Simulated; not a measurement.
# How fast states decay through ZnSeO4

Wanted: the complex bands of ZnSeO4 across its gap.

Method: PBE DFT, plane waves, PAW files, in the first sound run; inputs show where later runs differ.

**1. Set-up**

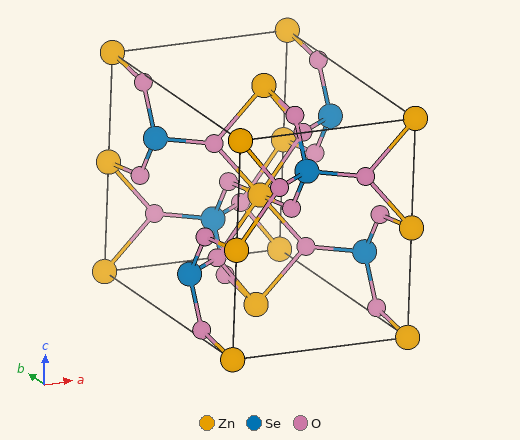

The starting structure, seen slightly off an axis (zinc orange, selenium blue, oxygen pink). This picture shows the conventional cell, with its axes. Some periodic images of atoms are drawn too.

**2. Band edges**

The energy window and the wavevectors of the next steps follow from the band edges, so these are searched first, off the mesh as well.

File input.yaml:

```yaml
crystal:
  lattice:
    - [2.74398001, -4.07526565, 0.0]
    - [2.74398001, 4.07526565, 0.0]
    - [0.0, 0.0, 6.51193346]
  atoms:
    - { symbol: Zn, position: [0.0, 0.0, 0.0] }
    - { symbol: Zn, position: [0.0, 0.0, 0.5] }
    - { symbol: Se, position: [0.64875532, 0.35124468, 0.25] }
    - { symbol: Se, position: [0.35124468, 0.64875532, 0.75] }
    - { symbol: O, position: [0.22709247, 0.28067151, 0.75] }
    - { symbol: O, position: [0.28067151, 0.22709247, 0.25] }
    - { symbol: O, position: [0.75581125, 0.24418875, 0.03728257] }
    - { symbol: O, position: [0.75581125, 0.24418875, 0.46271743] }
    - { symbol: O, position: [0.24418875, 0.75581125, 0.53728257] }
    - { symbol: O, position: [0.24418875, 0.75581125, 0.96271743] }
    - { symbol: O, position: [0.77290753, 0.71932849, 0.25] }
    - { symbol: O, position: [0.71932849, 0.77290753, 0.75] }
kpoints:
  mp_grid: { grid: [5, 5, 4] }
  band_path: { path: [VBM, CBM], npoints: 30 }
scf:
  occupations: { method: fixed }
hamiltonian:
  xc: pbe
output:
  eigenvalues: true
```

The run is started by

```console
$ dft run input.yaml --threads 2 --pin off --max-ram 4096MiB --backend cpu --events-out ev --progress --plain --runs-dir out
```

Numbers of over 12 decimals in the logs are rounded to 6 here.

Log:

```text
Engine: dft, aarch64-unknown-linux-gnu
Pseudopotentials: kind: paw
Pseudopotential: Zn, paw, valence charge 12, recommended cutoff 420 eV (normal), Zn.paw
Pseudopotential: Se, paw, valence charge 16, recommended cutoff 420 eV (normal), Se.paw
Pseudopotential: O, paw, valence charge 6, recommended cutoff 420 eV (normal), O.paw
Functional definition: PBE
  parameter kappa = 0.804
  parameter beta = 0.066725
  exchange = pbe_x(kappa = kappa, mu = beta*pi^2/3)
  correlation = pbe_c(beta = beta)
Crystal: 12 atoms, lattice volume = 145.639 Å³
Basis set: ecut = 420 eV, 2853 PW (Γ)
Bands: 64, of which v1, the nominal top of the filled ones, is band 52 counted from 1 (51 counted from 0)
Symmetry: 8 space group operations
Space group: Cmcm (ITA 63), of the structure as read, at distance tolerance 5.3e-5 Å
k-points: 27 of 100
Non-local potential: Zn, projectors of the file, l = 0: 2, l = 1: 2, l = 2: 3, l = 3: 1
Non-local potential: Se, projectors of the file, l = 0: 2, l = 1: 2, l = 2: 3, l = 3: 1
Non-local potential: O, projectors of the file, l = 0: 2, l = 1: 2, l = 2: 1
PAW form: soft (Blöchl's): semilocal exchange-correlation on the pseudo side does not see the compensation charge
PAW one-centre angular grid: Zn, 590 points (default); XC on 64 Gauss nodes
PAW one-centre angular grid: Se, 590 points (default); XC on 64 Gauss nodes
PAW one-centre angular grid: O, 110 points (default); XC on 64 Gauss nodes
Initial density: superposition of atomic densities (neutral atoms: chi_scale 0, normalization atom), corrected by the library's trained network
Initial wavefunctions: pseudopotential atomic-orbital guess
Functional: x = pbe(κ = 0.804, μ = 0.219515), c = pbe(β = 0.066725)
SCF iter   1: F=—  HF=-22106.399241 eV  |F-HF|=—  |Δ(HF+E_count)|=         —  Δρ=1.99e-3  dr2=3.63e-3  ethr=1.77e-3  ⟨swp⟩=4.0  Hψ=6364  notcnv=0  defer=264
preconditioner: auto → Resta (q_TF=auto, 2.579 Å⁻¹)  ε∞=5.0  [insulator: Δε(μ)=2.204 eV  Ē_g=14.091 eV  n_scr=40 (ndim 8)  ℏωp=28.2 eV  f_vac=0.106  ε∞_Penn≈5.0]
SCF iter   2: F=—  HF=-22106.402219 eV  |F-HF|=—  |Δ(HF+E_count)|=   2.98e-3  Δρ=9.64e-4  dr2=5.59e-4  ethr=3.49e-6  ⟨swp⟩=2.0  Hψ=3456  notcnv=0  defer=270
SCF iter   3: F=—  HF=-22106.403186 eV  |F-HF|=—  |Δ(HF+E_count)|=   9.67e-4  Δρ=4.20e-4  dr2=1.72e-4  ethr=5.37e-7  ⟨swp⟩=2.0  Hψ=2583  notcnv=0  defer=270
SCF iter   4: F=—  HF=-22106.403471 eV  |F-HF|=—  |Δ(HF+E_count)|=   2.86e-4  Δρ=1.10e-4  dr2=1.48e-5  ethr=1.65e-7  ⟨swp⟩=2.0  Hψ=3020  notcnv=0  defer=270
SCF iter   5: F=—  HF=-22106.403475 eV  |F-HF|=—  |Δ(HF+E_count)|=   3.87e-6  Δρ=4.99e-5  dr2=3.63e-6  ethr=1.43e-8  ⟨swp⟩=2.0  Hψ=2670  notcnv=0  defer=114
SCF iter   6: F=—  HF=-22106.403476 eV  |F-HF|=—  |Δ(HF+E_count)|=   6.61e-7  Δρ=1.95e-5  dr2=4.67e-7  ethr=3.49e-9  ⟨swp⟩=2.0  Hψ=2465  notcnv=0  defer=113
SCF iter   7: F=—  HF=-22106.403476 eV  |F-HF|=—  |Δ(HF+E_count)|=   9.59e-8  Δρ=9.37e-6  dr2=1.06e-7  ethr=9.62e-11  ⟨swp⟩=9.6  Hψ=6440  notcnv=0
SCF iter   8: F=-22106.403476 eV  HF=-22106.403476 eV  |F-HF|=1.34e-8  |Δ(HF+E_count)|=   3.98e-8  Δρ=2.85e-6  dr2=1.58e-8  ethr=9.62e-11  ⟨swp⟩=3.0  Hψ=3857  notcnv=0
SCF 1 converged in 8 iterations: F = -22106.403476 eV  dr2 = 1.58e-8
  greatest PAW one-centre occupation: 1.000 electrons in one spin orbital (limit 2), on the Se atom at site 3 (counted from 0), in its partial waves of l = 2
NSCF: frozen V_eff on 52 k-points
NSCF: frozen V_eff on 52 k-points
[...]
SCF converged after 8 iterations
Free energy (F): -22106.403476 eV
Harris-Foulkes:  -22106.403476 eV  (|F-HF|=1.34e-8)
Internal energy: -22106.403476 eV  (E = F + TS)
E sigma→0 (E₀):  -22106.403476 eV
Fermi energy:    5.655575 eV
--- Per-component energies (eV) ---
  E_band       = -964.064615
  E_kinetic    = 1898.433134
  E_local      = -12065.986813  (includes V_loc(G=0)·N_el)
  E_nonlocal   = 462.493310
  E_hartree    = 5240.926191
  E_xc         = -1064.105195
  E_vxc        = -1042.983441  (∫ρ·V_xc dr)
  E_paw        = -8776.272903  (= ΣΔE_a)
  E_vpaw       = -697.886025  (= ΣTr[D̂ρ^β])
  E_aug_tail   = 0.018213  (compensation charges beyond the density's cutoff)
  E_ewald      = -7801.909413
  E_smearing   = -0.000000  (= −TS)
  E_closure    = -0.000000  (closes the sum)
  Σ components = -22106.403476   (vs F -22106.403476, Δ=0.00e0)
--- Band table (eV; the first three rows and the last of 27) ---
  k-point 0: bands = [... 48 lower, 5.1788, 5.2623, 5.2852, 5.2989, 7.8717, 9.7565, 11.6501, 12.6995, ... 8 higher]
  k-point 1: bands = [... 48 lower, 5.0470, 5.2000, 5.3050, 5.3235, 8.2858, 9.6030, 11.8632, 12.4732, ... 8 higher]
  k-point 2: bands = [... 48 lower, 5.0660, 5.0660, 5.3268, 5.3268, 9.0585, 9.0585, 12.2045, 12.2045, ... 8 higher]
  k-point 26: bands = [... 48 lower, 5.0555, 5.0555, 5.3416, 5.3416, 9.9415, 9.9415, 11.5275, 11.5275, ... 8 higher]
```

The job ended after 65 s (2 threads of Arm Neoverse N1, shared host; peak memory 0.52 GiB; 2.1 min of CPU time).

Reading the cycles: dr2 is the Hartree energy of the density residual (eV), the measure of convergence; HF is the Harris–Foulkes estimate of the energy, which meets the free energy F at convergence.

This step gave:

```yaml
free_energy: -22106.4035 eV
fermi_energy: 5.656 eV
gap_on_the_k_mesh: 2.216 eV
gap_on_path: 2.186 eV, by band count; negative where bands overlap
direct_gap_on_path: 2.573 eV
edge_places_on_path: 0, 1.145 1/A along the path
```

Electronic bands along the path, in eV, zero at the Fermi level (highest filled level under fixed occupations); # counts the bands kept:

```
point    #29    #30    #31    #32   #33   #34   #35   #36
  VBM  -0.78  -0.52  -0.01   0.03  3.91  4.83  4.83  6.33
  CBM  -0.48  -0.39  -0.37  -0.36  2.22  4.10  5.99  7.04
```

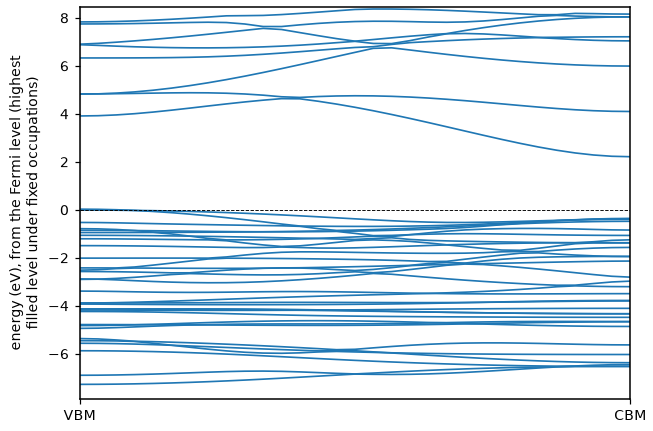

Electronic bands along the path.

The searched edges give 2.19 eV, under the 2.22 eV of the mesh, which misses an edge.

**3. Decaying states in the gap, plane (001), k-mesh 5×5×4**

This step: PBE DFT, plane waves, PAW files; complex bands by layer matching along the plane's normal.

The same crystal is laid in a cell whose first two vectors span the (001) plane (indices of the standard conventional cell, whose axes can be ordered otherwise than in the bulk input). At fixed energy and wavevector in the plane the solver finds all kz, real and complex. A few wavevectors are listed, (0, 0), (-0.5, -0.5) and (0.5, 0) in units of the plane's reciprocal vectors; the slowest state needn't be among them.

input.yaml, as its differences from that of step 2:

```diff
@@ -2,4 +2,4 @@
   lattice:
-    - [2.74398001, -4.07526565, 0.0]
-    - [2.74398001, 4.07526565, 0.0]
+    - [4.9129641168, 0.0, 0.0]
+    - [-1.8478384142, 4.5522202943, 0.0]
     - [0.0, 0.0, 6.51193346]
@@ -20,3 +20,2 @@
   mp_grid: { grid: [5, 5, 4] }
-  band_path: { path: [VBM, CBM], npoints: 30 }
 scf:
@@ -27 +26,6 @@
   eigenvalues: true
+  transmission:
+    leads: [[0, 0]]
+    kpoints: [[0.0, 0.0], [-0.5, -0.5], [0.5, 0.0]]
+    e_range: [-1.0, 3.19]
+    de: 0.08
```

Log:

```text
[...]
Crystal: 12 atoms, lattice volume = 145.639 Å³
Basis set: ecut = 420 eV, 2853 PW (Γ)
Bands: 64, of which v1, the nominal top of the filled ones, is band 52 counted from 1 (51 counted from 0)
Symmetry: 8 space group operations
[...]
k-points: 27 of 100
[...]
SCF iter   1: F=—  HF=-22106.399229 eV  |F-HF|=—  |Δ(HF+E_count)|=         —  Δρ=1.99e-3  dr2=3.63e-3  ethr=1.77e-3  ⟨swp⟩=4.0  Hψ=6362  notcnv=0  defer=264
[...]
SCF iter   8: F=-22106.403476 eV  HF=-22106.403476 eV  |F-HF|=1.34e-8  |Δ(HF+E_count)|=   4.02e-8  Δρ=2.86e-6  dr2=1.59e-8  ethr=9.62e-11  ⟨swp⟩=3.0  Hψ=3842  notcnv=0
SCF 1 converged in 8 iterations: F = -22106.403476 eV  dr2 = 1.59e-8
[...]
transmission: 9 of 27 steps passed
transmission: 18 of 27 steps passed
transmission: 27 of 27 steps passed
SCF converged after 8 iterations
Free energy (F): -22106.403476 eV
[...]
Internal energy: -22106.403476 eV  (E = F + TS)
E sigma→0 (E₀):  -22106.403476 eV
Fermi energy:    5.655575 eV
[...]
--- Band table (eV; the first three rows and the last of 27) ---
  k-point 0: bands = [... 48 lower, 5.1788, 5.2623, 5.2852, 5.2989, 7.8717, 9.7565, 11.6501, 12.6995, ... 8 higher]
  k-point 1: bands = [... 48 lower, 5.0470, 5.2000, 5.3050, 5.3235, 8.2858, 9.6030, 11.8632, 12.4732, ... 8 higher]
  k-point 2: bands = [... 48 lower, 5.0660, 5.0660, 5.3268, 5.3268, 9.0585, 9.0585, 12.2045, 12.2045, ... 8 higher]
  k-point 26: bands = [... 48 lower, 5.0555, 5.0555, 5.3416, 5.3416, 9.9415, 9.9415, 11.5275, 11.5275, ... 8 higher]
--- Transmission ---
  basis      : 197 plane waves across, 9 finite elements along
  points     : 3, as listed
  energies   : 53 from -1.000000 to 3.160000 eV about the Fermi level, 0.080000 eV apart; the leads are filled to 1.108039 eV, and channels, transmission and decay are at 1.080000 eV
  crystal 0  : O8Se2Zn2, at the sites [0, 0], period 6.5119 Å: whole cells are its period
    offset         : up to 0.0000 Å between an atom of the period and one for which it stands
    channels       : 0.000000e0 a spin
    conductance    : none, the energies end too early or step too widely for 300 K: set another output.transmission.e_range or a lower de, or, where they end at an eighth of basis.ecutwfc, a higher one
    slowest decay  : 0.3061 /Å at (0.0000, 0.0000)
```

Elapsed: 1.7 min, on 2 threads; peak memory 0.78 GiB; 3.2 min of CPU time.

This step gave:

| Item | Value |
| --- | --- |
| level to which the leads are filled | 1.108 eV from the Fermi level |
| decay constant at the filling level, zone centre | 0.3061 Å⁻¹ |
| decay constant at the filling level, slowest listed point | 0.3061 Å⁻¹ |

K parallel (0, 0); values up to 1.5 1/Å, a degenerate pair printed once or twice; energies at which all values exceed this have no row. Im kz of the slowest decaying states against energy, zero at the highest filled level on the SCF mesh:

```
energy (eV)  decay 1 (Å⁻¹)  decay 2 (Å⁻¹)  decay 3 (Å⁻¹)  decay 4 (Å⁻¹)
    -1.0000          0.182          0.216          0.245          0.427
    -0.7600          0.187          0.195          0.375          0.451
    -0.5200          0.300          0.404          0.439          0.558
    -0.2800          0.312          0.318          0.358          0.427
    -0.0400          0.326          0.401          0.506          0.529
     0.2800          0.351          0.385          0.533          0.538
     0.5200          0.340          0.419          0.547          0.596
     0.7600          0.328          0.446          0.558          0.623
     1.0000          0.312          0.469          0.566          0.625
     1.2400          0.292          0.488          0.572          0.621
     1.4800          0.264          0.504          0.576          0.619
     1.7200          0.225          0.517          0.577          0.616
     1.9600          0.168          0.528          0.577          0.612
     2.2800          0.539          0.573          0.604          0.916
     2.5200          0.545          0.568          0.597          0.988
     2.7600          0.550          0.561          0.589           1.02
     3.0000          0.551          0.552          0.579           1.03
```

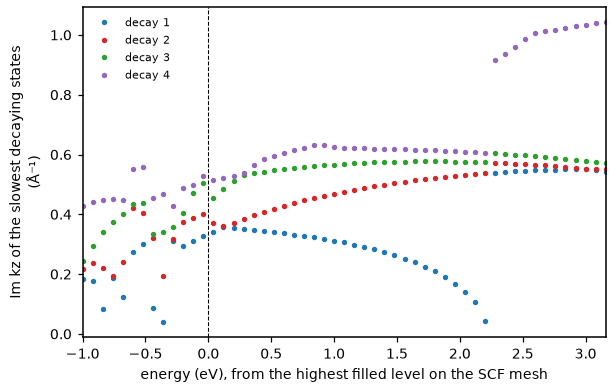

Im kz of the slowest decaying states against energy.

K parallel (-0.5, -0.5); values up to 1.5 1/Å, a degenerate pair printed once or twice; energies at which all values exceed this have no row. Table of Im kz of the slowest decaying states by energy, zero at the highest filled level on the SCF mesh:

```
energy (eV)  decay 1 (Å⁻¹)  decay 2 (Å⁻¹)  decay 3 (Å⁻¹)  decay 4 (Å⁻¹)
    -1.0000          0.287          0.398          0.801           1.04
    -0.7600          0.241          0.408          0.549          0.800
    -0.5200          0.381          0.496          0.574          0.796
    -0.2800          0.566          0.610          0.623          0.790
    -0.0400          0.624          0.664          0.711          0.782
     0.2800          0.306          0.346          0.689          0.712
     0.5200          0.401          0.458          0.725          0.746
     0.7600          0.468          0.529          0.735          0.747
     1.0000          0.517          0.580          0.721          0.734
     1.2400          0.554          0.616          0.711          0.721
     1.4800          0.579          0.643          0.703          0.706
     1.7200          0.595          0.663          0.691          0.696
     1.9600          0.601          0.676          0.678          0.688
     2.2800          0.598          0.654          0.678          0.694
     2.5200          0.590          0.634          0.670          0.702
     2.7600          0.566          0.661          0.668          0.708
     3.0000          0.527          0.650          0.673          0.713
```

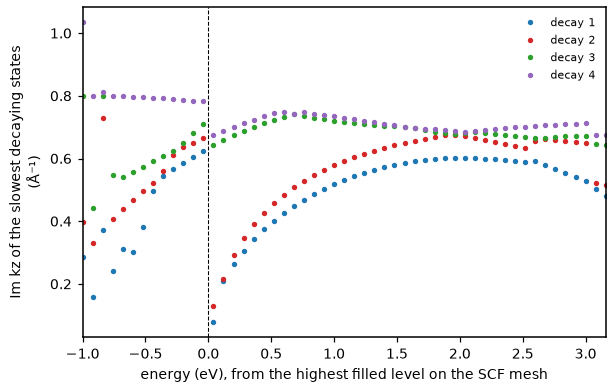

Im kz of the slowest decaying states against energy.

K parallel (0.5, 0); values up to 1.5 1/Å, a degenerate pair printed once or twice; energies at which all values exceed this have no row. Table of Im kz of the slowest decaying states by energy, zero at the highest filled level on the SCF mesh:

```
energy (eV)  decay 1 (Å⁻¹)  decay 2 (Å⁻¹)  decay 3 (Å⁻¹)  decay 4 (Å⁻¹)
     -1.000          0.188          0.438          0.702          0.854
     -0.520          0.286          0.533          0.539          0.630
     -0.040          0.293          0.433          0.577          0.683
      0.520          0.448          0.565          0.629          0.771
      1.000          0.493          0.617          0.661          0.707
      1.480          0.516          0.637          0.682          0.683
      1.960          0.525          0.642          0.663          0.694
      2.520          0.520          0.633          0.634          0.699
      3.000          0.501          0.596          0.620          0.697
```

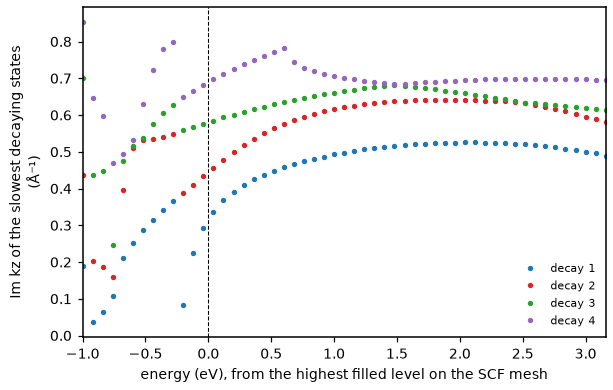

Im kz of the slowest decaying states, plotted against energy.

At the listed wavevectors the last open channel is at -0.04 eV and the next at +2.28 eV on the grid. At +1.08 eV, the grid energy nearest the filling level (the middle of the gap on the SCF mesh), the slowest state at the listed wavevectors decays with κ = 0.306 Å⁻¹, its amplitude falling by e over 3.3 Å. Through 1 nm of this crystal that state's transmission falls by exp(−2 × 0.306 Å⁻¹ × 10 Å) = 0.0022.

**4. Decay over the two-dimensional zone, plane (001), k-mesh 5×5×4**

The listed points could miss the slowest state, so one energy near mid-gap is solved on a mesh of 14×14.

input.yaml, as its differences from that of step 3:

```diff
@@ -26,6 +26,2 @@
   eigenvalues: true
-  transmission:
-    leads: [[0, 0]]
-    kpoints: [[0.0, 0.0], [-0.5, -0.5], [0.5, 0.0]]
-    e_range: [-1.0, 3.19]
-    de: 0.08
+  transmission: { leads: [[0, 0]], kmesh: [14, 14], e_range: [1.09, 1.1], de: 0.05 }
```

Log:

```text
[...]
Crystal: 12 atoms, lattice volume = 145.639 Å³
Basis set: ecut = 420 eV, 2853 PW (Γ)
Bands: 64, of which v1, the nominal top of the filled ones, is band 52 counted from 1 (51 counted from 0)
Symmetry: 8 space group operations
[...]
k-points: 27 of 100
[...]
SCF iter   1: F=—  HF=-22106.399229 eV  |F-HF|=—  |Δ(HF+E_count)|=         —  Δρ=1.99e-3  dr2=3.63e-3  ethr=1.77e-3  ⟨swp⟩=4.0  Hψ=6362  notcnv=0  defer=264
[...]
SCF iter   8: F=-22106.403476 eV  HF=-22106.403476 eV  |F-HF|=1.34e-8  |Δ(HF+E_count)|=   4.02e-8  Δρ=2.86e-6  dr2=1.59e-8  ethr=9.62e-11  ⟨swp⟩=3.0  Hψ=3842  notcnv=0
SCF 1 converged in 8 iterations: F = -22106.403476 eV  dr2 = 1.59e-8
[...]
transmission: 72 of 513 steps passed
transmission: 108 of 513 steps passed
[...]
transmission: 513 of 513 steps passed
SCF converged after 8 iterations
Free energy (F): -22106.403476 eV
[...]
Internal energy: -22106.403476 eV  (E = F + TS)
E sigma→0 (E₀):  -22106.403476 eV
Fermi energy:    5.655575 eV
[...]
--- Band table (eV; the first three rows and the last of 27) ---
  k-point 0: bands = [... 48 lower, 5.1788, 5.2623, 5.2852, 5.2989, 7.8717, 9.7565, 11.6501, 12.6995, ... 8 higher]
  k-point 1: bands = [... 48 lower, 5.0470, 5.2000, 5.3050, 5.3235, 8.2858, 9.6030, 11.8632, 12.4732, ... 8 higher]
  k-point 2: bands = [... 48 lower, 5.0660, 5.0660, 5.3268, 5.3268, 9.0585, 9.0585, 12.2045, 12.2045, ... 8 higher]
  k-point 26: bands = [... 48 lower, 5.0555, 5.0555, 5.3416, 5.3416, 9.9415, 9.9415, 11.5275, 11.5275, ... 8 higher]
--- Transmission ---
  basis      : 197 plane waves across, 9 finite elements along
  points     : 57, standing for a mesh of 14 x 14
  energies   : 1 from 1.090000 to 1.090000 eV about the Fermi level; the leads are filled to 1.108039 eV, and channels, transmission and decay are at 1.090000 eV
  crystal 0  : O8Se2Zn2, at the sites [0, 0], period 6.5119 Å: whole cells are its period
[...]
channels       : 0.000000e0 a spin
    conductance    : none, crystal 0 has no channel at the energies, or these end too early or step too widely for 300 K: set another output.transmission.e_range or a lower de, or, where they end at an eighth of basis.ecutwfc, a higher one
    slowest decay  : 0.3053 /Å at (0.0000, 0.0000)
```

It took 3.3 min on 2 threads; peak memory 0.83 GiB; 5.5 min of CPU time.

Numbers from this step:

| Item | Value |
| --- | --- |
| least decay constant on the mesh | 0.3053 Å⁻¹ |

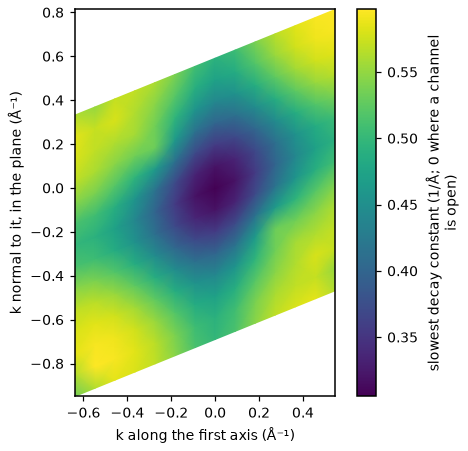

Slowest decay constant (1/Å; 0 where a channel is open) over k1 and k2. At 1.0900 eV from the Fermi level.

The least value on the mesh is 0.305 Å⁻¹ at +1.09 eV. At that energy the listed points give about 0.305 Å⁻¹ by interpolation, so the mesh holds no clearly slower state.

(Part 1 of 3 ends here.)

[Logs are printed without paths, hosts, clocks, repeated set-up lines and the standing remarks that a program may print on its own settings, such as how far it seeks lower states.]

[Hosts, paths, dates, database ids (printed as entryN), source tags and the programs' standing remarks are cut or masked in the printed files.]
